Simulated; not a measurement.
# Relaxation around P on the C site in MgAl₂C₂

P on the C site in MgAl₂C₂, a crystal with space group P3̄m1: neutral, in a supercell of 90 atoms whose total spin moment was set to 1 μB. The atoms were relaxed with PBEsol.

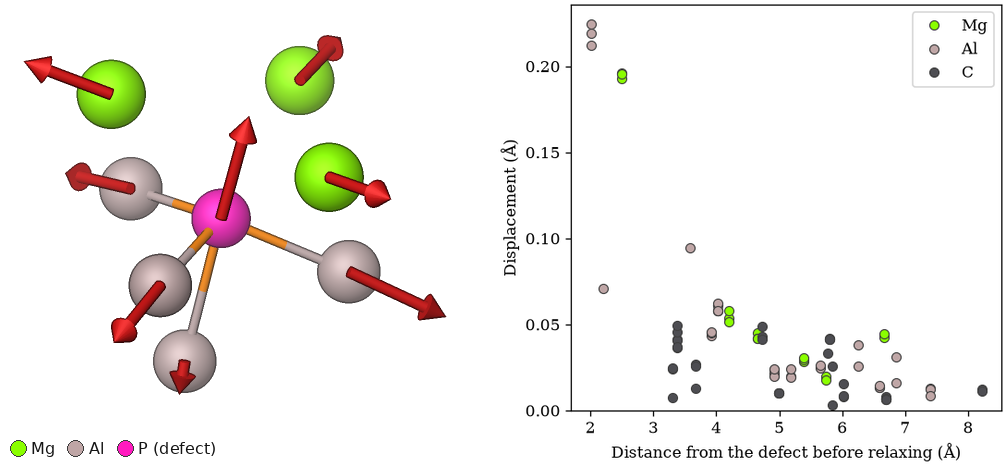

Left: the surroundings of the defect before relaxing, with arrows 7 times as long as the displacements. Right: how far each other atom moves.

The nearest neighbours of the P atom are four Al. Their distance from it grows from 2.05 to 2.34 Å on average. Three Mg from farther out come as near as that, 2.54 Å away. P itself leaves the site's centre by 0.23 Å. The largest displacement of another atom is 0.22 Å; beyond 5.1 Å, half the shortest distance between a defect and its periodic image, no atom moves by more than 0.05 Å.

Cost of the run (relaxation of atoms, PBEsol, spin-polarised, Mg18Al36PC35, 90 atoms, k-mesh 1×1×1, cutoff 420 eV): 2.2 min of wall time on 4 threads of Arm Neoverse V2, shared host.
